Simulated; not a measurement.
# Lattice vibrations of LuH₂ along high-symmetry lines

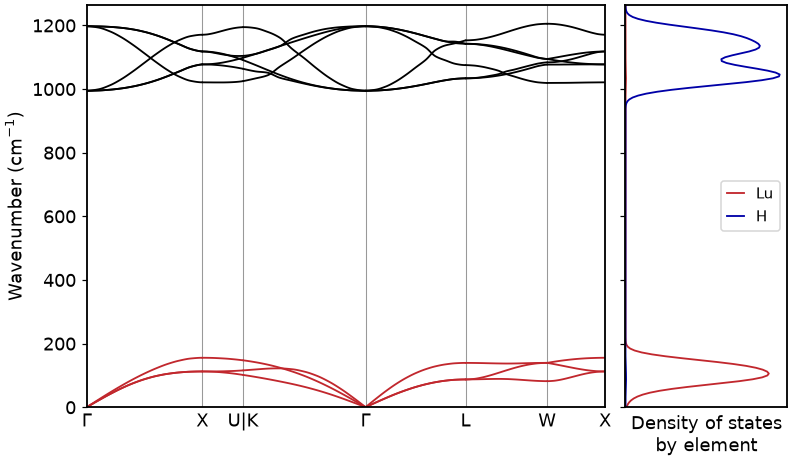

LuH₂, cubic, space group Fm3̄m (No. 225), with a = 4.958 Å. Frequencies computed with PBEsol by linear response on a 3 × 3 × 3 mesh of wavevectors (a plane-wave cutoff of 420 eV and 9 × 9 × 9 k-points), at the computed lattice constants. Acoustic and optical branches have colours of their own. The density of states is smoothed a little.

The primitive cell holds three atoms, which makes nine branches: three acoustic ones and six optical ones. Between 155 and 994 cm⁻¹ there are no modes; this gap parts the acoustic from the optical branches. Under the gap Lu carries nearly 100 % of the kinetic energy, over it H carries nearly 100 %. The slopes of the acoustic branches next to Γ give speeds of sound towards X of 3.1 km/s for the two transverse waves and 3.5 km/s for the longitudinal one. Along Γ–X, for example, the two lowest branches coincide: they are the transverse acoustic pair, which reaches 112 cm⁻¹ at X. With these modes the heat capacity at 300 K is 42 % of the Dulong–Petit value. The zero-point energy comes to 143 meV per atom.

| point | frequencies (cm⁻¹) |
| --- | --- |
| Γ | 0.0 (3×), 994 (3×), 1197 (3×) |
| X | 112 (2×), 155, 1021, 1077 (2×), 1118 (2×), 1170 |
| U, K | 101, 116, 147, 1025, 1063, 1091, 1098, 1104, 1194 |
| L | 87.1 (2×), 139, 1033 (2×), 1075, 1142 (2×), 1153 |
| W | 81.7, 139 (2×), 1019, 1076, 1084, 1094 (2×), 1205 |

The run (DFPT phonons and electron-phonon coupling, PBEsol, LuH2, 3 atoms, k-mesh 9×9×9, cutoff 420 eV, q-mesh 3×3×3, dense mesh 16×16×16) took 4.3 min on 4 threads of Arm Neoverse N1, shared host.
